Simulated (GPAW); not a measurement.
## How the form of the self-energy moves the gap of GeS (Pnma)

Aim: compare treatments of exchange, screening and correlation for the gap of GeS (Pnma).

Main program and level: GPAW 26.7.0; PBE and many-body steps on it, plane waves.

**What was measured.**

- Gap 1.78 eV: optical gap: neutral exciton X, direct transition at Gamma, polarized along armchair; exciton binding not added; photoluminescence and reflectance contrast; 5 K; bulk crystal (“Anisotropic Optical and Vibrational Properties of GeS”, 2021, pmc:8624986).

- Gap 1.778 eV: optical gap: free neutral exciton (X) energy extrapolated to 0 K, armchair polarized, from PL; temperature-dependent photoluminescence, O'Donnell fit; 0 K; bulk crystal (about 50 nm thick flake encapsulated in h-BN) (“Optical properties of orthorhombic germanium sulfide: Unveiling the Anisotropic Nature of Wannier Exciton”, 2023, arxiv:2305.00174).

Report form: the programs' logs are mostly left out.

## Step 1: The structure

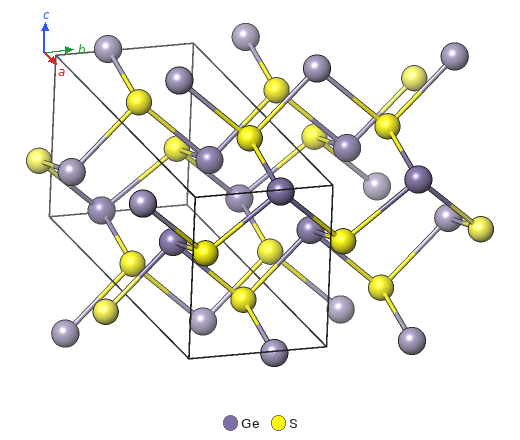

The cell as given, slightly off an axis (germanium purple, sulfur yellow). 1×2×1 cells are drawn. Some periodic images of atoms are drawn too.

Coordinates:

```
Ge S
1.0
    10.48100    0.00000    0.00000
     0.00000    3.64600    0.00000
     0.00000    0.00000    4.29900
Ge S
4 4
Direct
  0.12210 0.25000 0.12770
  0.37790 0.75000 0.62770
  0.62210 0.25000 0.37230
  0.87790 0.75000 0.87230
  0.84950 0.25000 0.50230
  0.65050 0.75000 0.00230
  0.34950 0.25000 0.99770
  0.15050 0.75000 0.49770
```

The cell and positions come from the Crystallography Open Database and are kept as given unless a step says otherwise.

## Step 2: Empty states on the mesh, 2×4×4 mesh, 141 bands

This step: GPAW 26.7.0; DFT, PBE, plane waves, PAW.

The sums over transitions need many empty states on a uniform mesh; this step solves for them.

run.py

```python
import json
import numpy as np
from gpaw.mpi import world
from gpaw import GPAW

calc = GPAW('gs.gpw').fixed_density(kpts={'size': (2, 4, 4), 'gamma': True},
    nbands=164,
    convergence={'bands': 141},
    txt='nscf.txt')
calc.write('full.gpw', mode='all')
res = {}
kpts = calc.get_ibz_k_points()
res['kpts'] = kpts
res['eigenvalues'] = [calc.get_eigenvalues(kpt=k) for k in range(len(kpts))]
res['n_electrons'] = calc.get_number_of_electrons()

if world.rank == 0:
    with open('result.json', 'w') as f:
        json.dump(res, f, default=lambda x: x.tolist())
```

On the command line:

```bash
$ mpirun -n 4 gpaw python run.py
```

Elapsed: 97 s, on 4 MPI ranks of Arm Neoverse V1, shared host; peak memory 1.1 GiB; 6.5 min of CPU time.

This step gave:

| Property | Result |
| --- | --- |
| gap | 1.112 eV |
| k of the valence top | 0, 0, 0 |
| k of the conduction bottom | 0, 0, 0 |
| least direct gap | 1.112 eV |
| k points computed | 20 |
| lowest point of the top converged band, above the valence top | 38.17 eV |

On this mesh the gap is 1.112 eV.

## Step 3: G0W0, Godby-Needs plasmon pole

G0W0 replaces the xc potential by the self-energy, built once from these orbitals. Only a window of levels is corrected, while the sums run over the empty bands that the input names.

This step: G0W0 with a vertex from the rALDA kernel on PBE, plane waves, PAW.

run.py

```python
import json
import numpy as np
from gpaw.mpi import world
from gpaw.response.g0w0 import G0W0

gw = G0W0('full.gpw',
    filename='gw',
    kpts=[0],
    bands=(18, 22),
    ecut=50,
    nbands=131,
    integrate_gamma='WS',
    ppa=True,
    xc='rALDA',
    fxc_mode=None,
    fxc_modes=['GWP', 'GWS', 'GWG'],
    do_GW_too=True)
gw.calculate()
res = {mode: {k: v for k, v in r.items() if k != 'sigma_eskwn'}
       for mode, r in gw.all_results.items()}

if world.rank == 0:
    with open('result.json', 'w') as f:
        json.dump(res, f, default=lambda x: x.tolist())
```

On the command line:

```bash
$ mpirun -n 4 gpaw python run.py
```

Elapsed: 9.4 min, on 4 MPI ranks; peak memory 5.4 GiB; 37 min of CPU time.

This step gave:

| Quantity | Value |
| --- | --- |
| gap with the vertex in the polarisability | 1.344 eV |
| gap with the vertex in the self-energy | 1.509 eV |
| gap with the vertex in both | 1.457 eV |
| G0W0 gap on the points computed | 1.402 eV |
| least direct G0W0 gap on the computed points | 1.402 eV |
| Z at the valence top | 0.7776 |
| Z at the conduction bottom | 0.7961 |
| starting gap on the mesh | 1.112 eV |
| k of the valence top | 0, 0, 0 |
| k of the conduction bottom | 0, 0, 0 |

The gap on the mesh goes from 1.11 eV to 1.40 eV, a correction of +0.29 eV.

## Step 4: G0W0 with rALDA vertex

Changes to run.py since step 3:

```diff
@@ -9,4 +9,4 @@
     bands=(18, 22),
-    ecut=50,
-    nbands=131,
+    ecut=30,
+    nbands=61,
     integrate_gamma='WS',
@@ -14,5 +14,3 @@
     xc='rALDA',
-    fxc_mode=None,
-    fxc_modes=['GWP', 'GWS', 'GWG'],
-    do_GW_too=True)
+    fxc_mode='GWG')
 gw.calculate()
```

On the command line:

```bash
$ mpirun -n 4 gpaw python run.py
```

Elapsed: 2.5 min, on 4 MPI ranks; peak memory 2.7 GiB; 10 min of CPU time.

Numbers from this step:

| Quantity | Value |
| --- | --- |
| quasiparticle gap on the points computed | 1.426 eV |
| least direct quasiparticle gap on the computed points | 1.426 eV |
| Z at the valence top | 0.7918 |
| Z at the conduction bottom | 0.8096 |
| starting gap on the mesh | 1.112 eV |
| k of the valence top | 0, 0, 0 |
| k of the conduction bottom | 0, 0, 0 |

Against G0W0 in GPAW (2×4×4 mesh, 131 bands, screening to 50 eV, Godby-Needs plasmon pole), the gap moves by +0.024 eV.

## Step 5: The runs together

Times are wall times on 4 MPI ranks of Arm Neoverse V1, shared host, good to a factor of about two.

```
                           run   mesh  bands  screening cutoff (eV)  DFT gap (eV)  gap on the mesh (eV)  direct (eV)     time
G0W0, Godby-Needs plasmon pole  2×4×4    131                     50         1.112                 1.402        1.402  9.4 min
        G0W0 with rALDA vertex  2×4×4     61                     30         1.112                 1.426        1.426  2.5 min
```

## Step 6: Outcome

```json
{
  "G0W0, Godby-Needs plasmon pole": "1.402 eV",
  "G0W0 with rALDA vertex": "1.426 eV",
  "known limits": "not at the basis limit; no spin-orbit coupling; coarse k mesh"
}
```

**Reading.** G0W0 with rALDA vertex: +0.024 eV against G0W0, Godby-Needs plasmon pole, at other bands or cutoff, so not like for like. With the rALDA kernel as a vertex the gap is 1.34 eV (in the polarisability), 1.51 eV (in the self-energy) and 1.46 eV (in both), against 1.40 eV without. Against experiment, by G0W0, Godby-Needs plasmon pole: the direct gap of 1.40 eV lies −0.38 eV from the measured 1.78 eV (exciton, 5 K, 2021); the direct gap of 1.40 eV lies −0.38 eV from the measured 1.778 eV (exciton, 0 K, encapsulated, 2023). An exciton line or allowed optical edge lies below the quasiparticle gap by the binding energy; a forbidden edge can push the onset above it. These are gaps on the mesh, at modest bands and cutoff. The calculation has static nuclei and no excitons; a measured gap holds zero-point and thermal motion, which mostly lowers it. Bands and cutoff are finite, so the gap is not at the basis limit. The miss can reach some tenths of an eV and take either sign; the mesh is an error of its own. These stock PAW sets were not made for GW; the filled d or f shell of Ge lies in the frozen core, which bears on start and correction. In the G0W0 runs levels were corrected at 1 k point alone, so a gap called «on the mesh» is the least over those, and an edge elsewhere would be missed. The 2×4×4 mesh is coarse for this cell, which bears on the long-range parts of exchange and screening. Mesh or cutoff lie under what a gap needs, so these runs test behaviour and cost; their gaps are not to be quoted. The many-body steps are scalar-relativistic: spin-orbit coupling is not in them.

[Paths, hosts, dates, memory and timing lines, banners, echoed tables and standing remarks are left out of the program output.]

[Logs are printed without paths, hosts, clocks, repeated set-up lines and the standing remarks that a program may print on its own settings, such as how far it seeks lower states.]

[Runs of the session that timed out or met a known fault of the program may be left out.]

[Hosts, paths, dates, database ids (printed as entryN), source tags and the programs' standing remarks are cut or masked in the printed files.]
